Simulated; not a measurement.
# The antisite Si_C (site 2) in SiC (P6_3mc) at charge 0

Wanted: the geometry of Si_C (site 2) at charge 0 in SiC (P6_3mc), and the states that it brings. We take a cell of 108 host atoms with 1 C taken out and 1 Si put in.

Main program and level: unnamed code; plane-wave PAW DFT, r2SCAN; relaxation and single points of a defect supercell.

### 1. The starting structure

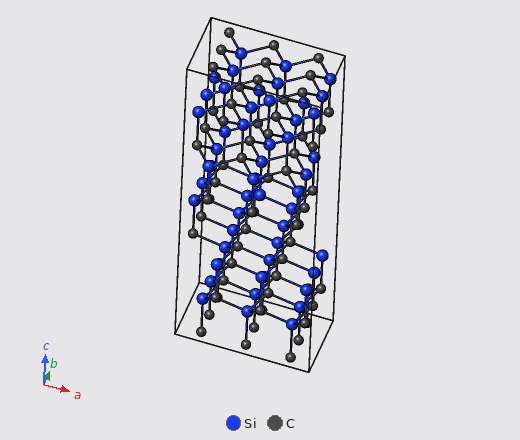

Start, viewed slightly off an axis; silicon blue, carbon dark grey. Some periodic images of atoms are drawn too.

The cell holds 108 atoms: 55 Si and 53 C. Cell: a = 9.236 Å, b = 9.236 Å, c = 15.108 Å, α = 90.0°, β = 90.0°, γ = 120.0°. It derives from SiC (space group P6_3mc). Nearest the centre at fractional (0.667, 0.667, 0.374): Si104 at 0.00 Å, Si62 at 1.88 Å, Si98 at 1.88 Å, Si50 at 1.88 Å, Si101 at 1.89 Å, C70 at 3.08 Å, C106 at 3.08 Å, C58 at 3.08 Å.

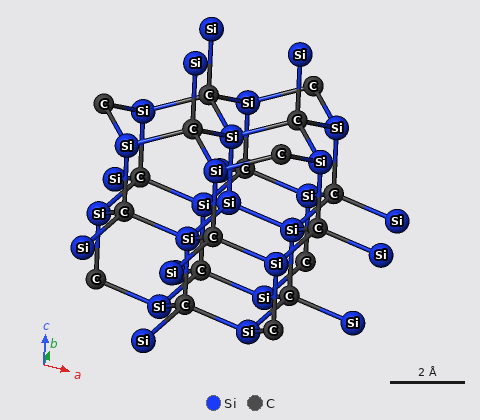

The atoms within 5 Å of the centre.

The host's dielectric constants go in as inputs: (7.09, 7.09, 7.35) for the electrons alone, (10.43, 10.43, 10.95) with the ions, computed on the host (DFPT, PBEsol, on the r2SCAN cell), and a cell off the functional's own equilibrium shifts the ionic part.

The cell's shortest repeat is 9.2 Å.

### 2. Geometry, r2SCAN

Random displacements of about 0.05 Å break the site symmetry at the start, so that the relaxation can reach a distorted minimum if there is one. Forces are taken at one point at (¼, ¼, ¼).

q0.relax/input.yaml reads:

```yaml
crystal:
  lattice:
    - [9.23599493, 0.0, 0.0]
    - [-4.61799746, 7.99860624, 0.0]
    - [0.0, 0.0, 15.1078644]
  atoms:
    - { symbol: Si, position: [0.11111111, 0.22222222, 0.8329854] }
    - { symbol: Si, position: [0.22222222, 0.11111111, 0.3329854] }
[... 2 atom lines left out ...]
    - { symbol: Si, position: [0.0, 0.0, 0.49972248] }
[... 2 atom lines left out ...]
    - { symbol: C, position: [0.0, 0.0, 0.37436694] }
[... 5 atom lines left out ...]
    - { symbol: Si, position: [0.22222222, 0.44444444, 0.3329854] }
[... 7 atom lines left out ...]
    - { symbol: C, position: [0.22222222, 0.44444444, 0.20799668] }
    - { symbol: C, position: [0.22222222, 0.44444444, 0.54152848] }
[... 2 atom lines left out ...]
    - { symbol: Si, position: [0.22222222, 0.77777778, 0.3329854] }
[... 1 atom line left out ...]
    - { symbol: Si, position: [0.11111111, 0.88888889, 0.16650102] }
    - { symbol: Si, position: [0.0, 0.66666667, 0.49972248] }
[... 2 atom lines left out ...]
    - { symbol: C, position: [0.0, 0.66666667, 0.37436694] }
[... 1 atom line left out ...]
    - { symbol: C, position: [0.22222222, 0.77777778, 0.20799668] }
[... 3 atom lines left out ...]
    - { symbol: Si, position: [0.55555556, 0.11111111, 0.3329854] }
[... 1 atom line left out ...]
    - { symbol: Si, position: [0.44444444, 0.22222222, 0.16650102] }
[... 9 atom lines left out ...]
    - { symbol: Si, position: [0.55555556, 0.44444444, 0.3329854] }
    - { symbol: Si, position: [0.55555556, 0.44444444, 0.66650102] }
    - { symbol: Si, position: [0.44444444, 0.55555556, 0.16650102] }
    - { symbol: Si, position: [0.33333333, 0.33333333, 0.49972248] }
[... 2 atom lines left out ...]
    - { symbol: C, position: [0.33333333, 0.33333333, 0.37436694] }
[... 1 atom line left out ...]
    - { symbol: C, position: [0.55555556, 0.44444444, 0.20799668] }
    - { symbol: C, position: [0.55555556, 0.44444444, 0.54152848] }
[... 2 atom lines left out ...]
    - { symbol: Si, position: [0.55555556, 0.77777778, 0.3329854] }
    - { symbol: Si, position: [0.55555556, 0.77777778, 0.66650102] }
    - { symbol: Si, position: [0.44444444, 0.88888889, 0.16650102] }
    - { symbol: Si, position: [0.33333333, 0.66666667, 0.49972248] }
[... 2 atom lines left out ...]
    - { symbol: C, position: [0.33333333, 0.66666667, 0.37436694] }
[... 1 atom line left out ...]
    - { symbol: C, position: [0.55555556, 0.77777778, 0.20799668] }
    - { symbol: C, position: [0.55555556, 0.77777778, 0.54152848] }
[... 2 atom lines left out ...]
    - { symbol: Si, position: [0.88888889, 0.11111111, 0.3329854] }
[... 2 atom lines left out ...]
    - { symbol: Si, position: [0.66666667, 0.0, 0.49972248] }
[... 2 atom lines left out ...]
    - { symbol: C, position: [0.66666667, 0.0, 0.37436694] }
[... 1 atom line left out ...]
    - { symbol: C, position: [0.88888889, 0.11111111, 0.20799668] }
    - { symbol: C, position: [0.88888889, 0.11111111, 0.54152848] }
[... 2 atom lines left out ...]
    - { symbol: Si, position: [0.88888889, 0.44444444, 0.3329854] }
[... 1 atom line left out ...]
    - { symbol: Si, position: [0.77777778, 0.55555556, 0.16650102] }
    - { symbol: Si, position: [0.66666667, 0.33333333, 0.49972248] }
[... 2 atom lines left out ...]
    - { symbol: C, position: [0.66666667, 0.33333333, 0.37436694] }
[... 1 atom line left out ...]
    - { symbol: C, position: [0.88888889, 0.44444444, 0.20799668] }
    - { symbol: C, position: [0.88888889, 0.44444444, 0.54152848] }
[... 2 atom lines left out ...]
    - { symbol: Si, position: [0.88888889, 0.77777778, 0.3329854] }
    - { symbol: Si, position: [0.88888889, 0.77777778, 0.66650102] }
    - { symbol: Si, position: [0.77777778, 0.88888889, 0.16650102] }
    - { symbol: Si, position: [0.66666667, 0.66666667, 0.49972248] }
[... 2 atom lines left out ...]
    - { symbol: Si, position: [0.66666667, 0.66666667, 0.37436694] }
[... 1 atom line left out ...]
    - { symbol: C, position: [0.88888889, 0.77777778, 0.20799668] }
    - { symbol: C, position: [0.88888889, 0.77777778, 0.54152848] }
    - { symbol: C, position: [0.77777778, 0.88888889, 0.04152848] }
  host:
    repeats: [3, 3, 1]
    atoms:
      - { symbol: Si, position: [0.33333333, 0.66666667, 0.8329854] }
      - { symbol: Si, position: [0.66666667, 0.33333333, 0.3329854] }
      # ... 10 more atoms of the perfect host
basis:
  ecutwfc: 500
  xc_grid: 2
hamiltonian:
  xc: r2scan
  pseudopotentials: { kind: paw, paw: { folder: soft_1 } }
kpoints:
  mp_grid: { grid: [1, 1, 1], shift: [0.25, 0.25, 0.25] }
scf:
  occupations: { method: fixed }
  max_iter: 100
output:
  forces: true
  charged_corrections:
    epsilon: [7.09, 7.09, 7.35]
    static_epsilon: [10.43, 10.43, 10.95]
    defect_position: [0.666667, 0.666667, 0.374367]
relax:
  f_tol: 0.02
  max_steps: 80
  random_displacement: { amplitude: 0.05, seed: 247 }
checkpoint:
  write: "../q0.relax.run"
  compress: false
  write_wavefunctions: true
  write_every: 100000
```

Command:

```console
$ dft run input.yaml --threads 8 --pin off --max-ram 15073MiB --backend cpu --events-out ev --progress --plain --runs-dir out
```

Numbers of over 12 decimals in the logs are rounded to 6 here.

The program printed:

```text
[... repeated set-up lines and file paths are left out, and long positions are rounded to six places ...]
Engine: dft, aarch64-unknown-linux-gnu
Pseudopotentials: kind: paw
Pseudopotential: Si, paw, valence charge 4, recommended cutoff 500 eV (meta_gga), soft_1/Si.paw
Pseudopotential: C, paw, valence charge 4, recommended cutoff 500 eV (meta_gga), soft_1/C.paw
Functional definition: r2SCAN
  parameter k0 = 0.174
  parameter k1 = 0.065
  parameter a1 = 4.9479
  exchange = r2scan_x(k0 = k0, k1 = k1, a1 = a1)
  correlation = r2scan_c
Crystal: 108 atoms, lattice volume = 1116.095 Å³
Basis set: ecut = 500 eV, 28399 PW (Γ), exchange–correlation on 144×144×240 points (8 copies of the dense FFT grid, shifted against one another)
Bands: 324, of which v1, the nominal top of the filled ones, is band 216 counted from 1 (215 counted from 0)
Symmetry: 1 space group operations
k-points: 1
Non-local potential: Si, projectors of the file, l = 0: 2, l = 1: 2, l = 2: 1
Non-local potential: C, projectors of the file, l = 0: 2, l = 1: 2, l = 2: 1
PAW form: soft (Blöchl's): semilocal exchange-correlation on the pseudo side does not see the compensation charge
PAW frozen core: Si, regenerated for the run's functional (the file was generated under x = pbe(κ = 0.804, μ = 0.219515), c = pbe(β = 0.066725))
PAW frozen core: C, regenerated for the run's functional (the file was generated under x = pbe(κ = 0.804, μ = 0.219515), c = pbe(β = 0.066725))
PAW one-centre angular grid: Si, 302 points (default); XC on 160 Gauss nodes
PAW one-centre angular grid: C, 302 points (default); XC on 219 of its mesh's 2255 points in the sphere
Initial density: superposition of atomic densities (chi_scale 0.1, normalization cell, long waves kept (reshape's long-wave potential 0.26 eV rms))
Initial wavefunctions: pseudopotential atomic-orbital guess
Functional: x = r2scan, c = r2scan; τ floored in thin density (d = 2e-4 eV/Å³)
SCF iter   1: F=—  HF=-48568.571874 eV  |F-HF|=—  |Δ(HF+E_count)|=         —  Δρ=1.31e-1  dr2=2.38e2  dr2_τ=2.69e1  ethr=3.10e-3  ⟨swp⟩=6.0  Hψ=1118  notcnv=0  defer=105
preconditioner: auto → Resta (q_TF=auto, 2.329 Å⁻¹)  ε∞=3.9  [insulator: Δε(μ)=3.678 eV  Ē_g=13.592 eV  n_scr=244 (ndim 8)  ℏωp=23.1 eV  f_vac=0.000  ε∞_Penn≈3.9]
SCF iter   2: F=—  HF=-48509.649936 eV  |F-HF|=—  |Δ(HF+E_count)|=    5.89e1  Δρ=4.93e-2  dr2=2.62e1  dr2_τ=2.62e0  ethr=3.10e-3  ⟨swp⟩=4.0  Hψ=679  notcnv=0  defer=106
SCF iter   3: F=—  HF=-48510.797387 eV  |F-HF|=—  |Δ(HF+E_count)|=    1.15e0  Δρ=1.84e-2  dr2=2.60e0  dr2_τ=9.30e-2  ethr=3.10e-3  ⟨swp⟩=3.0  Hψ=434  notcnv=0  defer=106
SCF iter   4: F=—  HF=-48511.249061 eV  |F-HF|=—  |Δ(HF+E_count)|=   4.52e-1  Δρ=2.15e-3  dr2=3.93e-2  dr2_τ=4.34e-3  ethr=6.02e-4  ⟨swp⟩=2.0  Hψ=498  notcnv=0  defer=105
SCF iter   5: F=—  HF=-48511.253112 eV  |F-HF|=—  |Δ(HF+E_count)|=   4.05e-3  Δρ=4.59e-4  dr2=2.34e-3  dr2_τ=1.87e-4  ethr=9.10e-6  ⟨swp⟩=3.0  Hψ=441  notcnv=0  defer=106
SCF iter   6: F=—  HF=-48511.253292 eV  |F-HF|=—  |Δ(HF+E_count)|=   1.80e-4  Δρ=1.35e-4  dr2=2.55e-4  dr2_τ=2.82e-5  ethr=5.41e-7  ⟨swp⟩=2.0  Hψ=416  notcnv=0  defer=106
SCF iter   7: F=—  HF=-48511.253275 eV  |F-HF|=—  |Δ(HF+E_count)|=   1.76e-5  Δρ=3.11e-5  dr2=1.03e-5  dr2_τ=8.17e-7  ethr=5.91e-8  ⟨swp⟩=2.0  Hψ=436  notcnv=0  defer=106
SCF iter   8: F=-48511.253276 eV  HF=-48511.253277 eV  |F-HF|=3.70e-7  |Δ(HF+E_count)|=   2.08e-6  Δρ=7.28e-6  dr2=8.59e-7  dr2_τ=6.79e-8  ethr=2.31e-9  ⟨swp⟩=4.0  Hψ=922  notcnv=0
SCF 1 converged in 8 iterations: F = -48511.253276 eV  dr2 = 8.59e-7
  greatest PAW one-centre occupation: 0.780 electrons in one spin orbital (limit 2), on the Si atom at site 103 (counted from 0), in its partial waves of l = 0
relax step   1: F+E_penalty+E_count = -48511.25327645 eV  Δ(F+E_penalty+E_count) = +0.000e0 eV  max|allowed force component| = 1.162e1 eV/Å  Δτ_max = 0.0000 Å  (8 SCF iters, dr2 threshold 1.00e-5 eV, accepted)
[... the SCF cycles and remarks between the steps are left out from here to the last step ...]
relax step   2: F+E_penalty+E_count = -48517.59796597 eV  Δ(F+E_penalty+E_count) = -6.345e0 eV  max|allowed force component| = 2.531e0 eV/Å  Δτ_max = 0.1948 Å  (5 SCF iters, dr2 threshold 1.00e-4 eV, accepted)
relax step   3: F+E_penalty+E_count = -48519.15361218 eV  Δ(F+E_penalty+E_count) = -1.556e0 eV  max|allowed force component| = 4.599e-1 eV/Å  Δτ_max = 0.1410 Å  (6 SCF iters, dr2 threshold 1.00e-4 eV, accepted)
relax step   4: F+E_penalty+E_count = -48519.18758594 eV  Δ(F+E_penalty+E_count) = -3.397e-2 eV  max|allowed force component| = 6.958e-2 eV/Å  Δτ_max = 0.0317 Å  (4 SCF iters, dr2 threshold 1.32e-5 eV, accepted)
relax step   5: F+E_penalty+E_count = -48519.18836642 eV  Δ(F+E_penalty+E_count) = -7.805e-4 eV  max|allowed force component| = 3.598e-2 eV/Å  Δτ_max = 0.0052 Å  (5 SCF iters, accepted)
SCF iter   1: F=—  HF=-48519.189392 eV  |F-HF|=—  |Δ(HF+E_count)|=         —  Δρ=2.32e-4  dr2=6.53e-4  dr2_τ=6.82e-4  ethr=1.47e-6  ⟨swp⟩=5.0  Hψ=610  notcnv=0  defer=106
SCF iter   2: F=—  HF=-48519.189336 eV  |F-HF|=—  |Δ(HF+E_count)|=   5.59e-5  Δρ=1.32e-4  dr2=1.78e-4  dr2_τ=9.39e-7  ethr=1.51e-7  ⟨swp⟩=2.0  Hψ=495  notcnv=0  defer=106
SCF iter   3: F=—  HF=-48519.189300 eV  |F-HF|=—  |Δ(HF+E_count)|=   3.66e-5  Δρ=1.77e-5  dr2=2.03e-6  dr2_τ=2.06e-7  ethr=4.12e-8  ⟨swp⟩=2.0  Hψ=419  notcnv=0  defer=103
SCF iter   4: F=—  HF=-48519.188851 eV  |F-HF|=—  |Δ(HF+E_count)|=   4.49e-4  Δρ=5.58e-6  dr2=1.98e-7  dr2_τ=9.32e-9  ethr=4.69e-10  ⟨swp⟩=2.0  Hψ=436  notcnv=0  defer=103
SCF iter   5: F=-48519.188851 eV  HF=-48519.188851 eV  |F-HF|=5.14e-9  |Δ(HF+E_count)|=   1.54e-7  Δρ=9.61e-7  dr2=1.24e-8  dr2_τ=1.68e-9  ethr=2.31e-11  ⟨swp⟩=4.0  Hψ=923  notcnv=0
SCF 6 converged in 5 iterations: F = -48519.188851 eV  dr2 = 1.24e-8
relax step   6: F+E_penalty+E_count = -48519.18885071 eV  Δ(F+E_penalty+E_count) = -4.843e-4 eV  max|allowed force component| = 4.099e-3 eV/Å  Δτ_max = 0.0027 Å  (5 SCF iters, accepted)
NSCF: frozen V_eff on 1 k-points
the band table was solved once a step of the walk had ended and its energy, with any forces and stress, was formed, with the checks that follow a solve (1741 applications of the Hamiltonian). They found nothing against the state; [...]
iter 1 solved again at ethr=2.89e-12 eV; its pass at ethr=3.10e-3 eV (dr2=1.25e-8 eV) is discarded
SCF iter   1: F=—  HF=-48519.188851 eV  |F-HF|=—  |Δ(HF+E_count)|=         —  Δρ=9.63e-7  dr2=1.24e-8  dr2_τ=1.68e-9  ethr=2.89e-12  ⟨swp⟩=1.0  Hψ=900  notcnv=0
SCF iter   2: F=-48519.188851 eV  HF=-48519.188851 eV  |F-HF|=9.39e-10  |Δ(HF+E_count)|=  8.73e-10  Δρ=3.92e-7  dr2=1.46e-9  dr2_τ=1.32e-10  ethr=2.88e-12  ⟨swp⟩=3.0  Hψ=749  notcnv=0
SCF 7 converged in 2 iterations: F = -48519.188851 eV  dr2 = 1.46e-9
NSCF: frozen V_eff on 1 k-points
the band table was solved once a step of the walk had ended and its energy, with any forces and stress, was formed, with the checks that follow a solve (1062 applications of the Hamiltonian). They found nothing against the state; [...]
SCF converged after 2 iterations
Free energy (F): -48519.188851 eV
Harris-Foulkes:  -48519.188851 eV  (|F-HF|=9.39e-10)
Internal energy: -48519.188851 eV  (E = F + TS)
E sigma→0 (E₀):  -48519.188851 eV
Fermi energy:    9.726773 eV
--- Per-component energies (eV) ---
  E_band       = 1401.834183
  E_kinetic    = 7189.243158
  E_local      = -5095.484562  (includes V_loc(G=0)·N_el)
  E_nonlocal   = 2389.610493
  E_hartree    = 1743.816080
  E_xc         = -5494.580205
  E_vxc        = -6363.282031  (∫ρ·V_xc dr)
  E_paw        = -33893.863429  (= ΣΔE_a)
  E_vpaw       = -500.973713  (= ΣTr[D̂ρ^β])
  E_aug_tail   = 0.000816  (compensation charges beyond the density's cutoff)
  E_vtau       = 295.087965  (kinetic-family band-sum trace: ∫τ·v_τ [+ j·A + Jᵃ·Aᵃ] dr)
  E_ewald      = -15352.414365
  E_core_change = -5.516836  (= ΣΔE_core)
  E_smearing   = -0.000000  (= −TS)
  E_closure    = 0.000000  (closes the sum)
  Σ components = -48519.188851   (vs F -48519.188851, Δ=0.00e0)
--- Forces (eV/Å), atoms counted from 1 ---
  atom   1  Si    -0.00230115     0.00049870    -0.00022696
  atom   2  Si     0.00283657     0.00033330     0.00038719
  [... 47 atoms left out ...]
  atom  50  Si     0.00097144    -0.00200515    -0.00072184
  [... 7 atoms left out ...]
  atom  58  C     -0.00130867    -0.00093199    -0.00080156
  [... 3 atoms left out ...]
  atom  62  Si    -0.00024052    -0.00093701    -0.00208557
  [... 5 atoms left out ...]
  atom  68  C     -0.00082666     0.00052407    -0.00144586
  [... 1 atom left out ...]
  atom  70  C     -0.00168813     0.00008548    -0.00002328
  [... 9 atoms left out ...]
  atom  80  C     -0.00088154    -0.00172008    -0.00026007
  [... 17 atoms left out ...]
  atom  98  Si     0.00175737     0.00305211    -0.00258848
  [... 2 atoms left out ...]
  atom 101  Si    -0.00082173     0.00107802     0.00355538
  [... 2 atoms left out ...]
  atom 104  Si    -0.00170037    -0.00003636    -0.00299581
  [... 1 atom left out ...]
  atom 106  C     -0.00062471    -0.00008967    -0.00007487
  [... 2 atoms left out ...]
  max |Σ_I F_I| component: 5.90e-2 eV/Å
--- Band table (eV) ---
  k-point 0: bands = ["-6.4014", "-6.1248", "-5.9348", "-5.8825", [... 316 left out ...] "18.1370", "18.1765", "18.2217", "18.2311"]
--- Relaxed structure (6 steps of the walk, 6 accepted, 0 SCFs on fresh bases) ---
  F+E_penalty+E_count = -48519.18885071 eV   max|allowed force component| = 4.099e-3 eV/Å
  atoms:
    - { symbol: Si, position: [0.111811, 0.221636, 0.832782] }
    - { symbol: Si, position: [0.222176, 0.111233, 0.332589] }
    [... 47 atoms left out ...]
    - { symbol: Si, position: [0.541131, 0.416552, 0.326237] }
    [... 7 atoms left out ...]
    - { symbol: C, position: [0.552776, 0.439332, 0.203087] }
    [... 3 atoms left out ...]
    - { symbol: Si, position: [0.541482, 0.791960, 0.326229] }
    [... 5 atoms left out ...]
    - { symbol: C, position: [0.327826, 0.667185, 0.374616] }
    [... 1 atom left out ...]
    - { symbol: C, position: [0.553124, 0.780239, 0.203067] }
    [... 9 atoms left out ...]
    - { symbol: C, position: [0.666252, 0.005629, 0.374630] }
    [... 17 atoms left out ...]
    - { symbol: Si, position: [0.916891, 0.792322, 0.326230] }
    [... 2 atoms left out ...]
    - { symbol: Si, position: [0.666767, 0.666720, 0.517657] }
    [... 2 atoms left out ...]
    - { symbol: Si, position: [0.666527, 0.666928, 0.374848] }
    [... 1 atom left out ...]
    - { symbol: C, position: [0.894138, 0.780658, 0.203072] }
    [... 2 atoms left out ...]
```

Wall time 1.9 min (8 threads of Arm Neoverse V1, shared host); peak memory 3.1 GiB; 14 min of CPU time.

The steps of the relaxation:

| step | energy less that of the first step (eV) | largest force component (eV/Å) |
| --- | --- | --- |
| 1 | 0.0000 | 11.6222 |
| 2 | -6.3447 | 2.5310 |
| 3 | -7.9003 | 0.4599 |
| 4 | -7.9343 | 0.0696 |
| 5 | -7.9351 | 0.0360 |
| 6 | -7.9356 | 0.0041 |

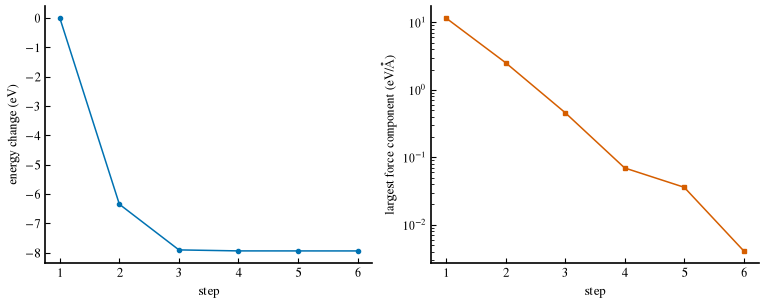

Energy and largest force along the relaxation.

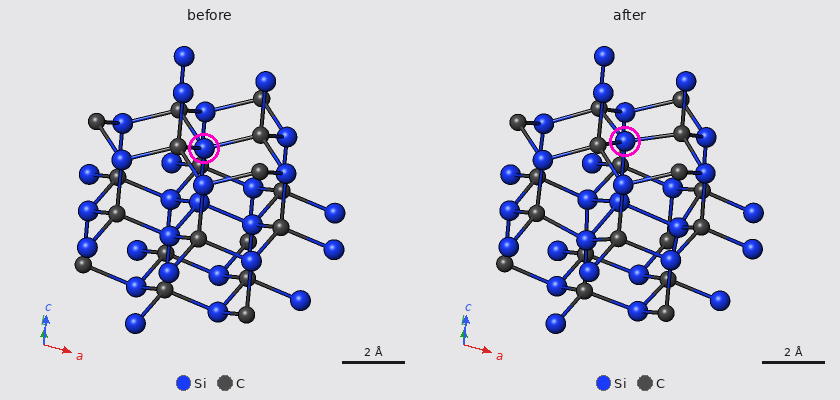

Before and after: the atoms that start within 5 Å of the centre. Si101, which moves most, is ringed if it is among them.

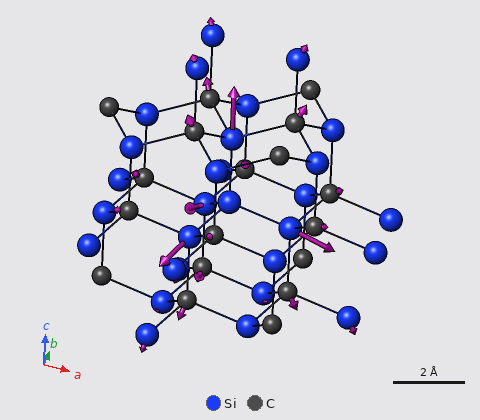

Displacements in the relaxation from the typed sites near the centre, exaggerated, the mean shift taken out; the longest in the cell stands for 0.27 Å.

The atoms that moved most (Å, from the sites as typed, ahead of the random displacement, the mean shift of all atoms taken out):

| atom | dx | dy | dz | length |
| --- | --- | --- | --- | --- |
| Si101 | -0.003 | 0.002 | 0.271 | 0.271 |
| Si62 | -0.199 | 0.115 | -0.102 | 0.252 |
| Si50 | -0.008 | -0.222 | -0.102 | 0.244 |
| Si98 | 0.188 | 0.118 | -0.102 | 0.244 |
| C59 | -0.005 | -0.042 | 0.078 | 0.088 |
| C107 | 0.034 | 0.026 | 0.077 | 0.088 |
| C71 | -0.038 | 0.022 | 0.076 | 0.087 |
| C70 | -0.038 | 0.021 | -0.074 | 0.086 |

The largest force component ends at 0.0041 eV/Å, within the tolerance of 0.02 eV/Å. The energy fell by 7.94 eV, counted from the randomly displaced start.

Neighbours of Si104 at the end:

| atom | distance (Å) |
| --- | --- |
| Si62 | 2.131 |
| Si98 | 2.133 |
| Si50 | 2.133 |
| Si101 | 2.158 |
| C32 | 3.123 |
| C92 | 3.124 |
| C56 | 3.125 |
| C8 | 3.126 |
| C68 | 3.129 |
| C80 | 3.130 |
| C71 | 3.165 |
| C70 | 3.166 |
| C58 | 3.170 |
| C106 | 3.170 |
| C107 | 3.172 |
| C59 | 3.172 |

(Continued in part 2 of 2.)

[Logs are printed without paths, hosts, clocks, repeated set-up lines and the standing remarks that a program may print on its own settings, such as how far it seeks lower states.]

[Hosts, paths, dates, database ids (printed as entryN), source tags and the programs' standing remarks are cut or masked in the printed files.]

[A defect's name tells the site on which it was built; relaxed atoms can leave that site.]

[For some hosts the program warned that the k-mesh of the response run may be too coarse for force constants and the static dielectric constant; such warnings are not shown here.]
